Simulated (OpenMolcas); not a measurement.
**V³⁺ among point charges: CASSCF levels and susceptibility**

How does a field of 6 point charges split the states of V³⁺, and what χT follows?

Method: state-averaged CASSCF, spin-orbit coupling by RASSI with atomic mean-field integrals. Code: OpenMolcas 26.06.

1 further run of the same task is left out (it didn't finish).

### Step 1. Starting point

```
Species                           : V³⁺ (vanadium, Z = 23, 20 electrons)
Basis                             : ANO-RCC-VDZP [5s4p2d1f], 34 functions
Scalar Hamiltonian                : DKH2, point nucleus
Inactive shells                   : 1s 2s 2p 3s 3p
Active space                      : 2 electrons in 5 orbitals (3d)
Some configurations of this space : 3d2
Orbitals                          : optimised for each spin and parity, averaged over all roots
```

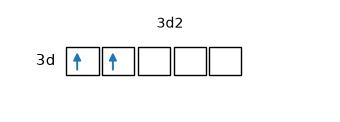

The shells outside the core, filled by Hund's rule for the drawing.

The ion sits among 6 point charges of -2.2 e arranged as a tetragonal octahedron (D4h), 1.9 Å from the ion, with the axial distance 2.185 Å. The active orbitals were held to one l.

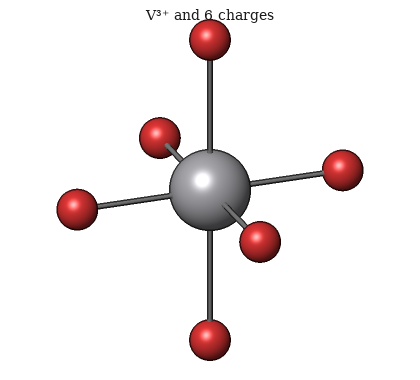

The ion and the point charges (red).

The work runs as a chain of OpenMolcas steps in one folder; each step below is one input file. Labels, J, g values, rates, χT and fits are worked out afterwards by a script from the matrices that RASSI stores. The input lists half of the charges; inversion (Group=XYZ) makes the rest.

### Step 2. One- and two-electron integrals

Contents of a.inp:

```
&GATEWAY
Coord
1

V 0.0 0.0 0.0
Basis=ANO-RCC-VDZP
Group=XYZ
NoMove
AngMom=0.0 0.0 0.0
AMFI
XField
3 Angstrom 0
1.900000 0.000000 0.000000 -2.200000
0.000000 1.900000 0.000000 -2.200000
0.000000 0.000000 2.185000 -2.200000
&SEWARD
```

Started as:

```bash
$ OMP_NUM_THREADS=1 MOLCAS_MEM=1689 MOLCAS_PROJECT=a pymolcas a.inp > a.log
```

Log:

```text
Basis set label: V.ANO-RCC...5S4P2D1F.

      Electronic valence basis set:
      ------------------
      Associated Effective Charge  23.000000 au
      Associated Actual Charge     23.000000 au
      Nuclear Model: Point charge

      Shell  nPrim  nBasis  Cartesian Spherical Contaminant
         s      21       5        X
         p      15       4        X
         d      10       2                 X
         f       6       1                 X
                  Relativistic Douglas-Kroll-Hess integrals:
                    - DKH order of Hamiltonian: 2
                    - DKH order of Properties : 0
                  Atomic mean-field integrals
```

### Step 3. CASSCF: triplets of even parity, 10 roots

Contents of a.inp:

```
&RASSCF
FileOrb=start.orb
Symmetry=1
Spin=3
nActEl=2 0 0
Inactive=3 6
Ras2=5 0
CIRoot=10 10 1
SDav=10
CIMx=300
Iter=120 100
PrWF=0.3
OrbListing=Nothing
MaxOrb=0
SupSym
1
10 4 5 6 7 8 11 12 13 14 15
0
>>> COPY $Project.JobIph JOB001
```

start.orb holds the contracted functions of the basis, ordered by shell, or the orbitals of the step before.

Log, shortened:

```text
[...]
      Number of active orbitals                  5
[...]
      Spin quantum number                      1.0
[...]
      Active orbitals                            5   0
[...]
      Number of CSFs                            10
      Number of root(s) required                10
[...]
      Convergence after  8 iterations
[...]
      Natural orbitals and occupation numbers for root  1
      sym 1:   0.054945   0.945055  -0.000000   0.945055   0.054945
      Natural orbitals and occupation numbers for root  2
      sym 1:   0.988742   0.011258   0.011258   0.988742   0.000000
      Natural orbitals and occupation numbers for root  3
      sym 1:   0.988742   0.988742   0.011258   0.011258   0.000000
::    RASSCF root number  1 Total energy:   -956.96151718
::    RASSCF root number  2 Total energy:   -956.95090215
::    RASSCF root number  3 Total energy:   -956.95090215
[...]
::    RASSCF root number  7 Total energy:   -956.89730161
::    RASSCF root number  8 Total energy:   -956.86686594
::    RASSCF root number  9 Total energy:   -956.86686594
::    RASSCF root number 10 Total energy:   -956.83284099
```

### Step 4. Reference wave functions, singlets of even parity, 15 roots

Contents of a.inp:

```
&RASSCF
FileOrb=start.orb
Symmetry=1
Spin=1
nActEl=2 0 0
Inactive=3 6
Ras2=5 0
CIRoot=15 15 1
SDav=15
CIMx=300
Iter=120 100
PrWF=0.3
OrbListing=Nothing
MaxOrb=0
SupSym
1
10 4 5 6 7 8 11 12 13 14 15
0
>>> COPY $Project.JobIph JOB002
```

Log, shortened:

```text
[...]
      Number of active orbitals                  5
[...]
      Spin quantum number                      0.0
[...]
      Active orbitals                            5   0
[...]
      Number of CSFs                            15
      Number of root(s) required                15
[...]
      Convergence after  7 iterations
[...]
      Natural orbitals and occupation numbers for root  1
      sym 1:   0.136129   0.136129   0.863871   0.863871  -0.000000
      Natural orbitals and occupation numbers for root  2
      sym 1:   0.046134  -0.000000   0.953866   0.953866   0.046134
      Natural orbitals and occupation numbers for root  3
      sym 1:   0.728656   0.000000   0.271344   0.728656   0.271344
::    RASSCF root number  1 Total energy:   -956.89704995
::    RASSCF root number  2 Total energy:   -956.89420639
::    RASSCF root number  3 Total energy:   -956.88249003
[...]
::    RASSCF root number 12 Total energy:   -956.81420974
::    RASSCF root number 13 Total energy:   -956.80325766
::    RASSCF root number 14 Total energy:   -956.80060582
::    RASSCF root number 15 Total energy:   -956.68369474
```

### Step 5. State interaction with spin-orbit coupling

Contents of a.inp:

```
&RASSI
NrOfJobIphs=2 10 15
1 2 3 4 5 6 7 8 9 10
1 2 3 4 5 6 7 8 9 10 11 12 13 14 15
IphNames
JOB001
JOB002
EJob
SpinOrbit
DIPRint=1.0
SOCoupling=1000.0
Subsets=2
Property=9
'ANGMOM' 1 'ANGMOM' 2 'ANGMOM' 3 'MLTPL  1' 1 'MLTPL  1' 2 'MLTPL  1' 3
'AMFI' 1 'AMFI' 2 'AMFI' 3
SOProperty=3
'ANGMOM' 1 'ANGMOM' 2 'ANGMOM' 3
```

Started as:

```bash
$ OMP_NUM_THREADS=1 MOLCAS_MEM=1689 MOLCAS_PROJECT=a pymolcas a.inp > a.log
```

Log:

```text
SPIN-FREE ENERGIES:
  (Shifted by EMIN (a.u.) =       -956.9615171767)

 SF State       Relative EMIN(au)   Rel lowest level(eV)    D:o, cm**(-1)      L_eff

     1             0.0000000000        0.0000000000              0.0000         2.9
     2             0.0106150244        0.2888495291           2329.7286         3.0
     3             0.0106150244        0.2888495291           2329.7286         3.0
     4             0.0296769276        0.8075503393           6513.3327         3.0
     5             0.0343397130        0.9344311930           7536.6958         2.9
     6             0.0343397130        0.9344311930           7536.6958         2.9
     7             0.0642155688        1.7473946447          14093.6883         3.0
    11             0.0644672291        1.7542426707          14148.9213         2.5
    12             0.0673107915        1.8316199472          14773.0112         2.8
    13             0.0790271484        2.1504382592          17344.4543         2.3
    14             0.0790271484        2.1504382592          17344.4543         2.3
    15             0.0865147519        2.3541863305          18987.7933         2.8
     8             0.0946512400        2.5755914499          20773.5460         1.2
     9             0.0946512400        2.5755914499          20773.5460         1.2
    16             0.1060830826        2.8866677352          23282.5455         4.0
    17             0.1060830826        2.8866677352          23282.5455         4.0
    18             0.1124666477        3.0603733911          24683.5761         3.6
    19             0.1132104918        3.0806144182          24846.8309         3.6
    10             0.1286761876        3.5014574404          28241.1588         1.2
    20             0.1311176394        3.5678927293          28776.9956         3.8
    21             0.1311176394        3.5678927293          28776.9956         3.8
    22             0.1473074329        4.0084394546          32330.2445         3.4
    23             0.1582595149        4.3064607869          34733.9487         4.0
    24             0.1609113610        4.3786211946          35315.9616         3.6
    25             0.2778224411        7.5599337519          60974.9778         1.0
     Dipole printing threshold changed to   1.00000000E+00
Eigenvalues of complex Hamiltonian:
   -----------------------------------
  (Shifted by EMIN (a.u.) =       -956.9615171767)

 SO State       Relative EMIN(au)   Rel lowest level(eV)    D:o, cm**(-1)     J-value

     1            -0.0001936878        0.0000000000              0.0000         3.0
     2            -0.0001013906        0.0025115360             20.2569         3.0
     3            -0.0001013906        0.0025115360             20.2569         3.0
     4             0.0101802999        0.2822905878           2276.8271         2.3
     5             0.0102940024        0.2853845878           2301.7819         2.5
     6             0.0106287166        0.2944926276           2375.2432         2.7
     7             0.0106287166        0.2944926276           2375.2432         2.7
     8             0.0108511251        0.3005446691           2424.0562         2.6
     9             0.0109915618        0.3043661464           2454.8785         2.8
    10             0.0296801194        0.8129077053           6556.5428         2.6
    11             0.0296801194        0.8129077053           6556.5428         2.6
    12             0.0297628040        0.8151576703           6574.6900         2.8
    13             0.0336125325        0.9199141177           7419.6077         2.1
    14             0.0337471066        0.9235760673           7449.1434         2.2
    15             0.0343198816        0.9391620676           7574.8529         2.3
    16             0.0343198816        0.9391620677           7574.8529         2.3
    17             0.0349977318        0.9576073115           7723.6238         2.1
    18             0.0350162897        0.9581122976           7727.6968         2.2
    19             0.0640697750        1.7486979068          14104.1998         2.5
    20             0.0642460336        1.7534941493          14142.8841         2.6
    21             0.0642460336        1.7534941493          14142.8841         2.6
    22             0.0647064133        1.7660217183          14243.9258         2.1
    23             0.0672844166        1.8361727629          14809.7321         2.2
    24             0.0789951489        2.1548380216          17379.9407         2.0
    25             0.0789951489        2.1548380216          17379.9407         2.0
    26             0.0864140664        2.3567170506          19008.2049         2.5
    27             0.0942171862        2.5690507596          20720.7918         1.1
    28             0.0942755617        2.5706392355          20733.6037         1.1
    29             0.0947075602        2.5823945160          20828.4164         1.4
    30             0.0947075602        2.5823945160          20828.4164         1.4
    31             0.0950955758        2.5929529563          20913.5760         1.1
    32             0.0951234392        2.5937111580          20919.6913         1.1
    33             0.1060967593        2.8923104116          23328.0567         3.8
    34             0.1060967593        2.8923104116          23328.0567         3.8
    35             0.1125099199        3.0668213997          24735.5827         3.1
    36             0.1132005169        3.0856135019          24887.1513         3.6
    37             0.1286505669        3.5060307806          28278.0453         1.5
    38             0.1286505669        3.5060307806          28278.0453         1.5
    39             0.1287235837        3.5080176692          28294.0706         1.7
    40             0.1311791357        3.5748366429          28833.0020         2.9
    41             0.1311791357        3.5748366429          28833.0020         2.9
Weights of the five most important spin-orbit-free states for each spin-orbit state.

 SO State  Total energy (au)           Spin-free states, spin, and weights
 -------------------------------------------------------------------------------------------------------
    1        -0.000194       1 1.0  0.9853    2 1.0  0.0067    3 1.0  0.0067    6 1.0  0.0005    5 1.0  0.0005
    2        -0.000101       1 1.0  0.9924    2 1.0  0.0062    3 1.0  0.0008    6 1.0  0.0003    5 1.0  0.0001
    3        -0.000101       1 1.0  0.9924    3 1.0  0.0062    2 1.0  0.0008    5 1.0  0.0003    6 1.0  0.0001
    4         0.010180       3 1.0  0.4965    2 1.0  0.4965    4 1.0  0.0049    5 1.0  0.0008    6 1.0  0.0008
    5         0.010294       2 1.0  0.4991    3 1.0  0.4991    5 1.0  0.0008    6 1.0  0.0008   18 0.0  0.0000
    6         0.010629       3 1.0  0.9903    1 1.0  0.0070    4 1.0  0.0026   13 0.0  0.0000    7 1.0  0.0000
    7         0.010629       2 1.0  0.9903    1 1.0  0.0070    4 1.0  0.0026   14 0.0  0.0000    7 1.0  0.0000
    8         0.010851       2 1.0  0.4992    3 1.0  0.4992    6 1.0  0.0007    5 1.0  0.0007   23 0.0  0.0000
    9         0.010992       3 1.0  0.4925    2 1.0  0.4925    1 1.0  0.0137    5 1.0  0.0006    6 1.0  0.0006
   10         0.029680       4 1.0  0.9961    3 1.0  0.0013    2 1.0  0.0013    7 1.0  0.0008   13 0.0  0.0002
   11         0.029680       4 1.0  0.9961    2 1.0  0.0013    3 1.0  0.0013    7 1.0  0.0008   14 0.0  0.0002
   12         0.029763       4 1.0  0.9947    3 1.0  0.0024    2 1.0  0.0024    5 1.0  0.0002    6 1.0  0.0002
```

These steps: 5 s of run time, 1 thread of Arm Neoverse V1, shared host.

States without spin-orbit coupling:

| state | degeneracy | E (cm-1) | free-ion L (%) |
| --- | --- | --- | --- |
| 3A2 | 1 | 0 | F (95) |
| 3E | 2 | 2330 | F (100) |
| 3B2 | 1 | 6513 | F (100) |
| 3E | 2 | 7537 | F (95) |
| 3B1 | 1 | 14094 | F (100) |
| 1B2 | 1 | 14149 | D (79) |
| 1B1 | 1 | 14773 | D (64) |
| 1E | 2 | 17344 | D (87) |
| 1A1 | 1 | 18988 | D (65) |
| 3E | 2 | 20774 | P (95) |
| 1E | 2 | 23283 | G (100) |
| 1B2 | 1 | 24684 | G (79) |
| 1A1 | 1 | 24847 | G (79) |
| 3A2 | 1 | 28241 | P (95) |
| 1E | 2 | 28777 | G (87) |
| 1B1 | 1 | 32330 | G (64) |
| 1A2 | 1 | 34734 | G (100) |
| 1A1 | 1 | 35316 | G (80) |
| 1A1 | 1 | 60975 | S (88) |

With spin-orbit coupling:

```json
{"E (cm-1)": "0.0", "Degeneracy": "1", "Label": "A1", "2S+1": "3", "g": ""}
{"E (cm-1)": "20.3", "Degeneracy": "2", "Label": "E", "2S+1": "3", "g": "0.00 0.00 3.98"}
{"E (cm-1)": "2277", "Degeneracy": "1", "Label": "B1", "2S+1": "3", "g": ""}
{"E (cm-1)": "2302", "Degeneracy": "1", "Label": "B2", "2S+1": "3", "g": ""}
{"E (cm-1)": "2375", "Degeneracy": "2", "Label": "E", "2S+1": "3", "g": "0.00 0.00 1.16"}
{"E (cm-1)": "2424", "Degeneracy": "1", "Label": "A2", "2S+1": "3", "g": ""}
{"E (cm-1)": "2455", "Degeneracy": "1", "Label": "A1", "2S+1": "3", "g": ""}
{"E (cm-1)": "6557", "Degeneracy": "2", "Label": "E", "2S+1": "3", "g": "0.00 0.00 3.77"}
{"E (cm-1)": "6575", "Degeneracy": "1", "Label": "B1", "2S+1": "3", "g": ""}
{"E (cm-1)": "7420", "Degeneracy": "1", "Label": "B2", "2S+1": "3", "g": ""}
{"E (cm-1)": "7449", "Degeneracy": "1", "Label": "B1", "2S+1": "3", "g": ""}
{"E (cm-1)": "7575", "Degeneracy": "2", "Label": "E", "2S+1": "3", "g": "0.00 0.00 2.55"}
{"E (cm-1)": "7724", "Degeneracy": "1", "Label": "A2", "2S+1": "3", "g": ""}
{"E (cm-1)": "7728", "Degeneracy": "1", "Label": "A1", "2S+1": "3", "g": ""}
{"E (cm-1)": "14104", "Degeneracy": "1", "Label": "B2", "2S+1": "3", "g": ""}
{"E (cm-1)": "14143", "Degeneracy": "2", "Label": "E", "2S+1": "3", "g": "0.00 0.00 4.23"}
{"E (cm-1)": "14244", "Degeneracy": "1", "Label": "B2", "2S+1": "1", "g": ""}
{"E (cm-1)": "14810", "Degeneracy": "1", "Label": "B1", "2S+1": "1", "g": ""}
{"E (cm-1)": "17380", "Degeneracy": "2", "Label": "E", "2S+1": "1", "g": "0.00 0.00 0.98"}
{"E (cm-1)": "19008", "Degeneracy": "1", "Label": "A1", "2S+1": "1", "g": ""}
{"E (cm-1)": "20721", "Degeneracy": "1", "Label": "A2", "2S+1": "3", "g": ""}
{"E (cm-1)": "20734", "Degeneracy": "1", "Label": "A1", "2S+1": "3", "g": ""}
{"E (cm-1)": "20828", "Degeneracy": "2", "Label": "E", "2S+1": "3", "g": "0.00 0.00 1.72"}
{"E (cm-1)": "20914", "Degeneracy": "1", "Label": "B2", "2S+1": "3", "g": ""}
```

Principal g values are given for doublets only; a zero marks a field direction without first-order Zeeman splitting.

Powder χT (cm³ K/mol): 0.09 at 2 K, 0.23 at 5 K, 0.44 at 10 K, 0.64 at 20 K, 0.76 at 50 K, 0.81 at 100 K, 0.85 at 150 K, 0.88 at 200 K, 0.91 at 250 K, 0.95 at 300 K.

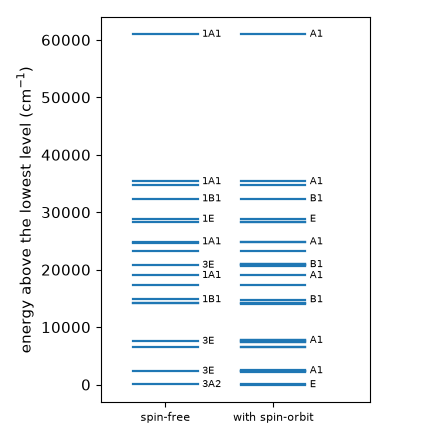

The states in the field without (left) and with (right) spin-orbit coupling.

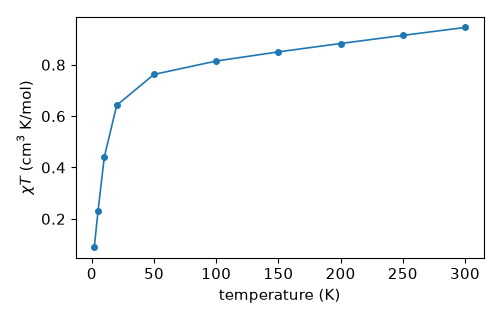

χT against temperature.

Orbitals of the lowest block (energies include the constant potential of the surroundings):

| shell | space | energy (hartree) | mean occupation | ⟨r²⟩ (bohr²) |
| --- | --- | --- | --- | --- |
| 1s | inactive | -200.6374 | 2.000 | 0.00589 |
| 2s | inactive | -21.9539 | 2.000 | 0.111 |
| 2p | inactive | -17.8599 | 6.000 | 0.0916 |
| 3s | inactive | -0.9581 | 2.000 | 1.03 |
| 3p | inactive | 0.2531 | 6.000 | 1.17 |
| 3d | RAS2 |  | 2.000 | 1.74 |

### Step 6. Outcome

```
                                            quantity                            value
                                              method                           CASSCF
                              spin-free ground state  3A2, 1-fold in its orbital part
first state of the same spin within the active space                  3E at 2330 cm⁻¹
                                        lowest level                        1-fold A1
                                          next level                        20.3 cm⁻¹
                                         χT at 300 K                   0.95 cm³ K/mol
                           effective moment at 300 K                          2.75 μB
```

What this shows: The spin-free ground state (3A2) comes to 95 % from free-ion F terms and keeps the highest spin of the shell. χT at 300 K is 0.95, against 1.00 cm³ K/mol for the spin alone; near agreement at one temperature doesn't show that the orbital moment is quenched. The field of point charges can differ much from that of real complexes. Point charges carry no covalency, so the field is a model and not that of real ligands.
